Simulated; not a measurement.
# SiO2 (P3_121): H_i (8-fold void), q = +1

How does the lattice of SiO2 (P3_121) respond to H_i (8-fold void) at charge +1, and which states lie at the filling edge? The model is a cell of 72 host atoms with 1 H put in.

Program: an electronic-structure code. Level of theory: plane-wave PAW DFT, r2SCAN; relaxation and single points of a defect supercell at fixed charge in a uniform background. Results are calculated unless marked as measured.

## Step 1: The starting structure

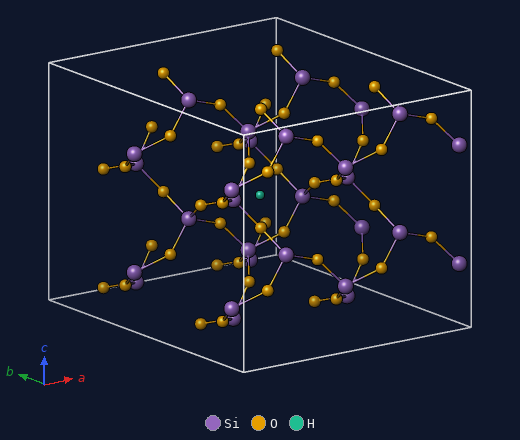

The starting structure, seen from a free direction (silicon purple, oxygen orange, hydrogen teal). Some periodic images of atoms are drawn too.

The cell holds 73 atoms: 24 Si, 48 O and 1 H. Its edges and angles: a = 9.842 Å, b = 9.842 Å, c = 10.833 Å, α = 90.0°, β = 90.0°, γ = 120.0°. It derives from SiO2 (space group P3_121). Nearest the centre at fractional (1.000, 0.173, 0.083): H73 at 0.00 Å, O54 at 2.26 Å, O6 at 2.26 Å, O59 at 2.27 Å, O7 at 2.27 Å, O13 at 2.39 Å, O44 at 2.39 Å, Si1 at 2.47 Å. The cell carries charge +1.

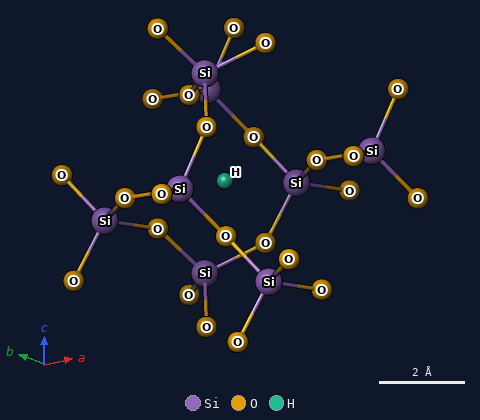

The atoms within 5 Å of the centre.

Known beforehand: the electronic dielectric constant, (2.49, 2.49, 2.52), and the static one, (4.64, 4.64, 4.86), computed on the host (DFPT, PBEsol, on the r2SCAN cell), and a cell off the functional's own equilibrium shifts the ionic part.

The cell's shortest repeat is 9.8 Å.

## Step 2: Relaxing the atoms, r2SCAN

Random displacements of about 0.05 Å break the site symmetry at the start, so that the relaxation can reach a distorted minimum if there is one. Forces are taken at one point at (¼, ¼, ¼). The cell holds 1 electron fewer than the neutral one, with a uniform background that keeps it neutral on the whole.

qp1.relax/input.yaml reads:

```yaml
crystal:
  lattice:
    - [9.84220413, 0.0, 0.0]
    - [-4.92110207, 8.52359881, 0.0]
    - [0.0, 0.0, 10.83306953]
  atoms:
    - { symbol: Si, position: [0.26551436, 0.26551436, 0.0] }
    - { symbol: Si, position: [0.0, 0.23448564, 0.33333333] }
    - { symbol: Si, position: [0.23448564, 0.0, 0.16666667] }
    - { symbol: O, position: [0.13451903, 0.2066065, 0.39229212] }
    - { symbol: O, position: [0.2933935, 0.42791253, 0.05895878] }
    - { symbol: O, position: [0.07208747, 0.36548097, 0.22562545] }
    - { symbol: O, position: [0.2066065, 0.13451903, 0.10770788] }
    - { symbol: O, position: [0.36548097, 0.07208747, 0.27437455] }
    - { symbol: O, position: [0.42791253, 0.2933935, 0.44104122] }
    - { symbol: Si, position: [0.26551436, 0.26551436, 0.5] }
    - { symbol: Si, position: [0.0, 0.23448564, 0.83333333] }
    - { symbol: Si, position: [0.23448564, 0.0, 0.66666667] }
    - { symbol: O, position: [0.13451903, 0.2066065, 0.89229212] }
    - { symbol: O, position: [0.2933935, 0.42791253, 0.55895878] }
    - { symbol: O, position: [0.07208747, 0.36548097, 0.72562545] }
    - { symbol: O, position: [0.2066065, 0.13451903, 0.60770788] }
    - { symbol: O, position: [0.36548097, 0.07208747, 0.77437455] }
    - { symbol: O, position: [0.42791253, 0.2933935, 0.94104122] }
    - { symbol: Si, position: [0.26551436, 0.76551436, 0.0] }
    - { symbol: Si, position: [0.0, 0.73448564, 0.33333333] }
    - { symbol: Si, position: [0.23448564, 0.5, 0.16666667] }
    - { symbol: O, position: [0.13451903, 0.7066065, 0.39229212] }
    - { symbol: O, position: [0.2933935, 0.92791253, 0.05895878] }
    - { symbol: O, position: [0.07208747, 0.86548097, 0.22562545] }
    - { symbol: O, position: [0.2066065, 0.63451903, 0.10770788] }
    - { symbol: O, position: [0.36548097, 0.57208747, 0.27437455] }
    - { symbol: O, position: [0.42791253, 0.7933935, 0.44104122] }
    - { symbol: Si, position: [0.26551436, 0.76551436, 0.5] }
    - { symbol: Si, position: [0.0, 0.73448564, 0.83333333] }
    - { symbol: Si, position: [0.23448564, 0.5, 0.66666667] }
    - { symbol: O, position: [0.13451903, 0.7066065, 0.89229212] }
    - { symbol: O, position: [0.2933935, 0.92791253, 0.55895878] }
    - { symbol: O, position: [0.07208747, 0.86548097, 0.72562545] }
    - { symbol: O, position: [0.2066065, 0.63451903, 0.60770788] }
    - { symbol: O, position: [0.36548097, 0.57208747, 0.77437455] }
    - { symbol: O, position: [0.42791253, 0.7933935, 0.94104122] }
    - { symbol: Si, position: [0.76551436, 0.26551436, 0.0] }
    - { symbol: Si, position: [0.5, 0.23448564, 0.33333333] }
    - { symbol: Si, position: [0.73448564, 0.0, 0.16666667] }
    - { symbol: O, position: [0.63451903, 0.2066065, 0.39229212] }
    - { symbol: O, position: [0.7933935, 0.42791253, 0.05895878] }
    - { symbol: O, position: [0.57208747, 0.36548097, 0.22562545] }
    - { symbol: O, position: [0.7066065, 0.13451903, 0.10770788] }
    - { symbol: O, position: [0.86548097, 0.07208747, 0.27437455] }
    - { symbol: O, position: [0.92791253, 0.2933935, 0.44104122] }
    - { symbol: Si, position: [0.76551436, 0.26551436, 0.5] }
    - { symbol: Si, position: [0.5, 0.23448564, 0.83333333] }
    - { symbol: Si, position: [0.73448564, 0.0, 0.66666667] }
    - { symbol: O, position: [0.63451903, 0.2066065, 0.89229212] }
    - { symbol: O, position: [0.7933935, 0.42791253, 0.55895878] }
    - { symbol: O, position: [0.57208747, 0.36548097, 0.72562545] }
    - { symbol: O, position: [0.7066065, 0.13451903, 0.60770788] }
    - { symbol: O, position: [0.86548097, 0.07208747, 0.77437455] }
    - { symbol: O, position: [0.92791253, 0.2933935, 0.94104122] }
    - { symbol: Si, position: [0.76551436, 0.76551436, 0.0] }
    - { symbol: Si, position: [0.5, 0.73448564, 0.33333333] }
    - { symbol: Si, position: [0.73448564, 0.5, 0.16666667] }
    - { symbol: O, position: [0.63451903, 0.7066065, 0.39229212] }
    - { symbol: O, position: [0.7933935, 0.92791253, 0.05895878] }
    - { symbol: O, position: [0.57208747, 0.86548097, 0.22562545] }
    - { symbol: O, position: [0.7066065, 0.63451903, 0.10770788] }
    - { symbol: O, position: [0.86548097, 0.57208747, 0.27437455] }
    - { symbol: O, position: [0.92791253, 0.7933935, 0.44104122] }
    - { symbol: Si, position: [0.76551436, 0.76551436, 0.5] }
    - { symbol: Si, position: [0.5, 0.73448564, 0.83333333] }
    - { symbol: Si, position: [0.73448564, 0.5, 0.66666667] }
    - { symbol: O, position: [0.63451903, 0.7066065, 0.89229212] }
    - { symbol: O, position: [0.7933935, 0.92791253, 0.55895878] }
    - { symbol: O, position: [0.57208747, 0.86548097, 0.72562545] }
    - { symbol: O, position: [0.7066065, 0.63451903, 0.60770788] }
    - { symbol: O, position: [0.86548097, 0.57208747, 0.77437455] }
    - { symbol: O, position: [0.92791253, 0.7933935, 0.94104122] }
    - { symbol: H, position: [1.0, 0.173454, 0.083333] }
  host:
    repeats: [2, 2, 2]
    atoms:
      - { symbol: Si, position: [0.53102872, 0.53102872, 0.0] }
      - { symbol: Si, position: [0.0, 0.46897128, 0.66666667] }
      # ... 7 more atoms of the perfect host
total_charge: 1
basis:
  ecutwfc: 500
  xc_grid: 2
hamiltonian:
  xc: r2scan
  pseudopotentials: { kind: paw, paw: { folder: soft_1 } }
kpoints:
  mp_grid: { grid: [1, 1, 1], shift: [0.25, 0.25, 0.25] }
scf:
  occupations: { method: fixed }
  max_iter: 100
output:
  forces: true
  charged_corrections:
    epsilon: [2.49, 2.49, 2.52]
    static_epsilon: [4.64, 4.64, 4.86]
    defect_position: [1.0, 0.173454, 0.083333]
relax:
  f_tol: 0.02
  max_steps: 80
  random_displacement: { amplitude: 0.05, seed: 4833 }
checkpoint:
  write: "../qp1.relax.run"
  compress: false
  write_wavefunctions: true
  write_every: 100000
```

Run with:

```
> dft run input.yaml --threads 4 --pin off --max-ram 15073MiB --backend cpu --events-out ev --progress --plain --runs-dir out
```

Numbers of over 12 decimals in the logs are rounded to 6 here.

Output:

```text
[... repeated set-up lines and file paths are left out, and long positions are rounded to six places ...]
Engine: dft, aarch64-unknown-linux-gnu
Pseudopotentials: kind: paw
Pseudopotential: Si, paw, valence charge 4, recommended cutoff 500 eV (meta_gga), soft_1/Si.paw
Pseudopotential: O, paw, valence charge 6, recommended cutoff 500 eV (meta_gga), soft_1/O.paw
Pseudopotential: H, paw, valence charge 1, recommended cutoff 500 eV (meta_gga), soft_1/H.paw
Functional definition: r2SCAN
  parameter k0 = 0.174
  parameter k1 = 0.065
  parameter a1 = 4.9479
  exchange = r2scan_x(k0 = k0, k1 = k1, a1 = a1)
  correlation = r2scan_c
Crystal: 73 atoms, lattice volume = 908.797 Å³
Basis set: ecut = 500 eV, 23025 PW (Γ), exchange–correlation on 144×144×160 points (8 copies of the dense FFT grid, shifted against one another)
Bands: 265, of which v1, the nominal top of the filled ones, is band 192 counted from 1 (191 counted from 0)
Symmetry: 1 space group operations
k-points: 1
Non-local potential: Si, projectors of the file, l = 0: 2, l = 1: 2, l = 2: 1
Non-local potential: O, projectors of the file, l = 0: 2, l = 1: 2, l = 2: 1
Non-local potential: H, projectors of the file, l = 0: 2, l = 1: 1
PAW form: soft (Blöchl's): semilocal exchange-correlation on the pseudo side does not see the compensation charge
PAW frozen core: Si, regenerated for the run's functional (the file was generated under x = pbe(κ = 0.804, μ = 0.219515), c = pbe(β = 0.066725))
PAW frozen core: O, regenerated for the run's functional (the file was generated under x = pbe(κ = 0.804, μ = 0.219515), c = pbe(β = 0.066725))
PAW one-centre angular grid: Si, 302 points (default); XC on 160 Gauss nodes
PAW one-centre angular grid: O, 302 points (default); XC on 160 Gauss nodes
PAW one-centre angular grid: H, 302 points (default); XC on 160 Gauss nodes
Initial density: superposition of atomic densities (chi_scale 0.1, normalization cell), built separately for each of the 2 bonded fragments (scf.initial_density.interfragment_charge_transfer: auto; true builds it for the cell as a whole; [...]
Initial wavefunctions: pseudopotential atomic-orbital guess
Functional: x = r2scan, c = r2scan; τ floored in thin density (d = 2e-4 eV/Å³)
SCF iter   1: F=—  HF=-42770.769192 eV  |F-HF|=—  |Δ(HF+E_count)|=         —  Δρ=1.38e-1  dr2=1.60e2  dr2_τ=1.73e1  ethr=3.10e-3  ⟨swp⟩=5.0  Hψ=867  notcnv=0  defer=70
preconditioner: auto → Resta (q_TF=auto, 2.363 Å⁻¹)  ε∞=2.6  [insulator: Δε(μ)=4.807 eV  Ē_g=19.326 eV  n_scr=212 (ndim 8)  ℏωp=24.1 eV  f_vac=0.004  ε∞_Penn≈2.6]
SCF iter   2: F=—  HF=-42731.884003 eV  |F-HF|=—  |Δ(HF+E_count)|=    3.89e1  Δρ=4.53e-2  dr2=9.17e0  dr2_τ=3.26e0  ethr=3.10e-3  ⟨swp⟩=4.0  Hψ=620  notcnv=0  defer=69
SCF iter   3: F=—  HF=-42734.968099 eV  |F-HF|=—  |Δ(HF+E_count)|=    3.08e0  Δρ=2.25e-2  dr2=2.44e0  dr2_τ=1.82e-1  ethr=2.39e-3  ⟨swp⟩=2.0  Hψ=277  notcnv=0  defer=71
SCF iter   4: F=—  HF=-42735.442258 eV  |F-HF|=—  |Δ(HF+E_count)|=   4.74e-1  Δρ=2.76e-3  dr2=4.83e-2  dr2_τ=7.02e-3  ethr=6.36e-4  ⟨swp⟩=4.0  Hψ=393  notcnv=0  defer=71
SCF iter   5: F=—  HF=-42735.455115 eV  |F-HF|=—  |Δ(HF+E_count)|=   1.29e-2  Δρ=1.70e-3  dr2=2.30e-2  dr2_τ=2.25e-3  ethr=1.26e-5  ⟨swp⟩=3.0  Hψ=393  notcnv=0  defer=71
SCF iter   6: F=—  HF=-42735.452371 eV  |F-HF|=—  |Δ(HF+E_count)|=   2.74e-3  Δρ=4.72e-4  dr2=1.70e-3  dr2_τ=1.60e-4  ethr=5.98e-6  ⟨swp⟩=3.0  Hψ=393  notcnv=0  defer=71
SCF iter   7: F=—  HF=-42735.454316 eV  |F-HF|=—  |Δ(HF+E_count)|=   1.94e-3  Δρ=2.34e-4  dr2=4.58e-4  dr2_τ=4.09e-5  ethr=4.44e-7  ⟨swp⟩=2.0  Hψ=467  notcnv=0  defer=71
SCF iter   8: F=—  HF=-42735.454318 eV  |F-HF|=—  |Δ(HF+E_count)|=   1.79e-6  Δρ=5.01e-5  dr2=1.76e-5  dr2_τ=2.53e-6  ethr=1.19e-7  ⟨swp⟩=2.0  Hψ=389  notcnv=0  defer=71
SCF iter   9: F=-42735.454329 eV  HF=-42735.454330 eV  |F-HF|=1.30e-6  |Δ(HF+E_count)|=   1.23e-5  Δρ=2.45e-5  dr2=4.43e-6  dr2_τ=5.44e-7  ethr=2.60e-9  ⟨swp⟩=4.0  Hψ=844  notcnv=0
SCF 1 converged in 9 iterations: F = -42735.454329 eV  dr2 = 4.43e-6
  greatest PAW one-centre occupation: 0.874 electrons in one spin orbital (limit 2), on the O atom at site 6 (counted from 0), in its partial waves of l = 0
relax step   1: F+E_penalty+E_count = -42735.45432918 eV  Δ(F+E_penalty+E_count) = +0.000e0 eV  max|allowed force component| = 3.983e0 eV/Å  Δτ_max = 0.0000 Å  (9 SCF iters, dr2 threshold 1.00e-5 eV, accepted)
[... the SCF cycles and remarks between the steps are left out from here to the last step ...]
relax step   2: F+E_penalty+E_count = -42737.49830317 eV  Δ(F+E_penalty+E_count) = -2.044e0 eV  max|allowed force component| = 2.900e0 eV/Å  Δτ_max = 0.1139 Å  (6 SCF iters, dr2 threshold 1.00e-4 eV, accepted)
relax step   3: F+E_penalty+E_count = -42739.15522850 eV  Δ(F+E_penalty+E_count) = -1.657e0 eV  max|allowed force component| = 1.533e0 eV/Å  Δτ_max = 0.1955 Å  (6 SCF iters, dr2 threshold 1.00e-4 eV, accepted)
relax step   4: F+E_penalty+E_count = -42739.84224078 eV  Δ(F+E_penalty+E_count) = -6.870e-1 eV  max|allowed force component| = 2.104e0 eV/Å  Δτ_max = 0.1952 Å  (6 SCF iters, dr2 threshold 1.00e-4 eV, accepted)
relax step   5: F+E_penalty+E_count = -42740.94411035 eV  Δ(F+E_penalty+E_count) = -1.102e0 eV  max|allowed force component| = 2.759e0 eV/Å  Δτ_max = 0.1950 Å  (6 SCF iters, dr2 threshold 1.00e-4 eV, accepted)
relax step   6: F+E_penalty+E_count = -42742.13257997 eV  Δ(F+E_penalty+E_count) = -1.188e0 eV  max|allowed force component| = 7.120e-1 eV/Å  Δτ_max = 0.1995 Å  (6 SCF iters, dr2 threshold 1.00e-4 eV, accepted)
relax step   7: F+E_penalty+E_count = -42742.37723485 eV  Δ(F+E_penalty+E_count) = -2.447e-1 eV  max|allowed force component| = 6.960e-1 eV/Å  Δτ_max = 0.1946 Å  (6 SCF iters, dr2 threshold 3.38e-5 eV, accepted)
relax step   8: F+E_penalty+E_count = -42742.50711406 eV  Δ(F+E_penalty+E_count) = -1.299e-1 eV  max|allowed force component| = 4.205e-1 eV/Å  Δτ_max = 0.2000 Å  (6 SCF iters, dr2 threshold 3.23e-5 eV, accepted)
relax step   9: F+E_penalty+E_count = -42742.54009473 eV  Δ(F+E_penalty+E_count) = -3.298e-2 eV  max|allowed force component| = 2.596e-1 eV/Å  Δτ_max = 0.1248 Å  (4 SCF iters, dr2 threshold 6.46e-5 eV, accepted)
relax step  10: F+E_penalty+E_count = -42742.55565180 eV  Δ(F+E_penalty+E_count) = -1.556e-2 eV  max|allowed force component| = 2.764e-1 eV/Å  Δτ_max = 0.1254 Å  (5 SCF iters, dr2 threshold 2.46e-5 eV, accepted)
relax step  11: F+E_penalty+E_count = -42742.56027696 eV  Δ(F+E_penalty+E_count) = -4.625e-3 eV  max|allowed force component| = 1.108e-1 eV/Å  Δτ_max = 0.1151 Å  (6 SCF iters, dr2 threshold 2.91e-5 eV, accepted)
relax step  12: F+E_penalty+E_count = -42742.56103300 eV  Δ(F+E_penalty+E_count) = -7.560e-4 eV  max|allowed force component| = 8.510e-2 eV/Å  Δτ_max = 0.0461 Å  (7 SCF iters, dr2 threshold 1.97e-6 eV, accepted)
relax step  13: F+E_penalty+E_count = -42742.56177241 eV  Δ(F+E_penalty+E_count) = -7.394e-4 eV  max|allowed force component| = 6.420e-2 eV/Å  Δτ_max = 0.0130 Å  (6 SCF iters, dr2 threshold 1.16e-6 eV, accepted)
relax step  14: F+E_penalty+E_count = -42742.56207487 eV  Δ(F+E_penalty+E_count) = -3.025e-4 eV  max|allowed force component| = 2.271e-2 eV/Å  Δτ_max = 0.0107 Å  (5 SCF iters, dr2 threshold 2.35e-6 eV, accepted)
SCF iter   1: F=—  HF=-42742.561305 eV  |F-HF|=—  |Δ(HF+E_count)|=         —  Δρ=1.98e-4  dr2=2.30e-4  dr2_τ=2.49e-3  ethr=7.19e-7  ⟨swp⟩=5.0  Hψ=525  notcnv=0  defer=71
SCF iter   2: F=—  HF=-42742.561424 eV  |F-HF|=—  |Δ(HF+E_count)|=   1.19e-4  Δρ=1.17e-4  dr2=8.45e-5  dr2_τ=4.21e-6  ethr=6.00e-8  ⟨swp⟩=2.0  Hψ=467  notcnv=0  defer=71
SCF iter   3: F=—  HF=-42742.562156 eV  |F-HF|=—  |Δ(HF+E_count)|=   7.32e-4  Δρ=3.88e-5  dr2=8.46e-6  dr2_τ=1.64e-6  ethr=2.20e-8  ⟨swp⟩=2.0  Hψ=388  notcnv=0  defer=69
SCF iter   4: F=—  HF=-42742.562155 eV  |F-HF|=—  |Δ(HF+E_count)|=   7.77e-7  Δρ=1.51e-5  dr2=1.06e-6  dr2_τ=1.16e-7  ethr=2.20e-9  ⟨swp⟩=2.0  Hψ=363  notcnv=0  defer=69
SCF iter   5: F=—  HF=-42742.562156 eV  |F-HF|=—  |Δ(HF+E_count)|=   3.29e-7  Δρ=5.18e-6  dr2=2.03e-7  dr2_τ=3.25e-8  ethr=2.75e-10  ⟨swp⟩=2.0  Hψ=388  notcnv=0  defer=69
SCF iter   6: F=-42742.562156 eV  HF=-42742.562156 eV  |F-HF|=4.37e-9  |Δ(HF+E_count)|=   3.19e-8  Δρ=1.48e-6  dr2=1.44e-8  dr2_τ=1.22e-9  ethr=2.60e-11  ⟨swp⟩=4.0  Hψ=820  notcnv=0
SCF 15 converged in 6 iterations: F = -42742.562156 eV  dr2 = 1.44e-8
relax step  15: F+E_penalty+E_count = -42742.56215551 eV  Δ(F+E_penalty+E_count) = -8.063e-5 eV  max|allowed force component| = 3.443e-3 eV/Å  Δτ_max = 0.0049 Å  (6 SCF iters, accepted)
NSCF: frozen V_eff on 1 k-points
the band table was solved once a step of the walk had ended and its energy, with any forces and stress, was formed, with the checks that follow a solve (1449 applications of the Hamiltonian). They found nothing against the state; [...]
iter 1 solved again at ethr=3.76e-12 eV; its pass at ethr=3.10e-3 eV (dr2=1.44e-8 eV) is discarded
SCF iter   1: F=—  HF=-42742.562156 eV  |F-HF|=—  |Δ(HF+E_count)|=         —  Δρ=1.48e-6  dr2=1.44e-8  dr2_τ=1.23e-9  ethr=3.76e-12  ⟨swp⟩=2.0  Hψ=925  notcnv=0
SCF iter   2: F=-42742.562156 eV  HF=-42742.562156 eV  |F-HF|=8.29e-10  |Δ(HF+E_count)|=  7.57e-10  Δρ=6.83e-7  dr2=3.36e-9  dr2_τ=1.12e-10  ethr=3.76e-12  ⟨swp⟩=3.0  Hψ=603  notcnv=0
SCF 16 converged in 2 iterations: F = -42742.562156 eV  dr2 = 3.36e-9
NSCF: frozen V_eff on 1 k-points
the band table was solved once a step of the walk had ended and its energy, with any forces and stress, was formed, with the checks that follow a solve (932 applications of the Hamiltonian). They found nothing against the state; [...]
SCF converged after 2 iterations
Free energy (F): -42742.562156 eV
Harris-Foulkes:  -42742.562156 eV  (|F-HF|=8.29e-10)
Internal energy: -42742.562156 eV  (E = F + TS)
E sigma→0 (E₀):  -42742.562156 eV
Fermi energy:    2.092511 eV
--- Per-component energies (eV) ---
  E_band       = -1951.025335
  E_kinetic    = 9399.257422
  E_local      = -23427.837397  (includes V_loc(G=0)·N_el)
  E_nonlocal   = 2988.559129
  E_hartree    = 8595.931177
  E_xc         = -4720.816565
  E_vxc        = -6222.254884  (∫ρ·V_xc dr)
  E_paw        = -20403.927247  (= ΣΔE_a)
  E_vpaw       = -2269.935996  (= ΣTr[D̂ρ^β])
  E_aug_tail   = 0.013517  (compensation charges beyond the density's cutoff)
  E_vtau       = 389.310679  (kinetic-family band-sum trace: ∫τ·v_τ [+ j·A + Jᵃ·Aᵃ] dr)
  E_ewald      = -15170.374623
  E_core_change = -3.367568  (= ΣΔE_core)
  E_smearing   = -0.000000  (= −TS)
  E_closure    = -0.000000  (closes the sum)
  E_deformation_potential = 11.884444  (in the stress; not in F)
  Σ components = -42742.562156   (vs F -42742.562156, Δ=0.00e0)
--- Forces (eV/Å), atoms counted from 1 ---
  atom   1  Si     0.00075416     0.00115595     0.00230532
  atom   2  Si    -0.00028407     0.00037973    -0.00344649
  [... 2 atoms left out ...]
  atom   5  O      0.00063414    -0.00170308    -0.00097162
  atom   6  O     -0.00060911     0.00086682     0.00173059
  atom   7  O     -0.00048106    -0.00027041    -0.00008979
  [... 5 atoms left out ...]
  atom  13  O     -0.00091588    -0.00021020    -0.00045856
  [... 25 atoms left out ...]
  atom  39  Si    -0.00052948     0.00287955    -0.00312139
  [... 4 atoms left out ...]
  atom  44  O      0.00139438     0.00039936     0.00136601
  [... 9 atoms left out ...]
  atom  54  O      0.00131733     0.00062055     0.00325075
  [... 4 atoms left out ...]
  atom  59  O      0.00131409    -0.00159194    -0.00120678
  [... 13 atoms left out ...]
  atom  73  H      0.00067692    -0.00036844    -0.00183483
  max |Σ_I F_I| component: 2.12e-3 eV/Å
--- Charged-cell corrections in eV (Makov–Payne, q = +1.000 e, ε = [4.640, 4.640, 4.860]) ---
  F (periodic)     = -42742.562156  (uncorrected; the corrections below are reported, never added to it)
  E_corr1          = +0.447975  (monopole, q²α_M/2ε̄L, of the cell on which ε is isotropic)
  F Makov-Payne    = -42742.114181  (F + E_corr1; no measured alignment; for a localised charge, not one spread in a band: unchecked)
  no potential alignment in this run, which stands beside a crystal: run the host's input off dft write-host-input, and read the two finished runs by dft place-levels (neither reads a slab, a wire or a sheet, whose cell leaves a vacuum)
--- Band table (eV) ---
  k-point 0: bands = ["-19.9129", "-18.1505", "-18.0492", "-17.9535", [... 257 left out ...] "14.9380", "14.9764", "15.0374", "15.0873"]
--- Relaxed structure (15 steps of the walk, 15 accepted, 0 SCFs on fresh bases) ---
  F+E_penalty+E_count = -42742.56215551 eV   max|allowed force component| = 3.443e-3 eV/Å
  atoms:
    - { symbol: Si, position: [0.275759, 0.264150, 0.002335] }
    - { symbol: Si, position: [-0.002562, 0.231361, 0.327677] }
    [... 2 atoms left out ...]
    - { symbol: O, position: [0.305537, 0.428186, 0.059737] }
    - { symbol: O, position: [0.070698, 0.352186, 0.209512] }
    - { symbol: O, position: [0.211816, 0.132301, 0.108266] }
    [... 5 atoms left out ...]
    - { symbol: O, position: [0.138174, 0.208298, 0.897964] }
    [... 25 atoms left out ...]
    - { symbol: Si, position: [0.725500, -0.012420, 0.168481] }
    [... 4 atoms left out ...]
    - { symbol: O, position: [0.858244, 0.068113, 0.273789] }
    [... 9 atoms left out ...]
    - { symbol: O, position: [0.928548, 0.284293, 0.958264] }
    [... 4 atoms left out ...]
    - { symbol: O, position: [0.790144, 0.923203, 0.059563] }
    [... 13 atoms left out ...]
    - { symbol: H, position: [0.995379, 0.314752, 0.032492] }
```

Wall time 4.6 min (4 threads of Arm Neoverse V1, shared host); peak memory 2.1 GiB.

(Part 1 of 2 ends here.)

[Logs are printed without paths, hosts, clocks, repeated set-up lines and the standing remarks that a program may print on its own settings, such as how far it seeks lower states.]

[Hosts, paths, dates, database ids (printed as entryN), source tags and the programs' standing remarks are cut or masked in the printed files.]

[A defect's name tells the site on which it was built; relaxed atoms can leave that site.]

[For some hosts the program warned that the k-mesh of the response run may be too coarse for force constants and the static dielectric constant; such warnings are not shown here.]
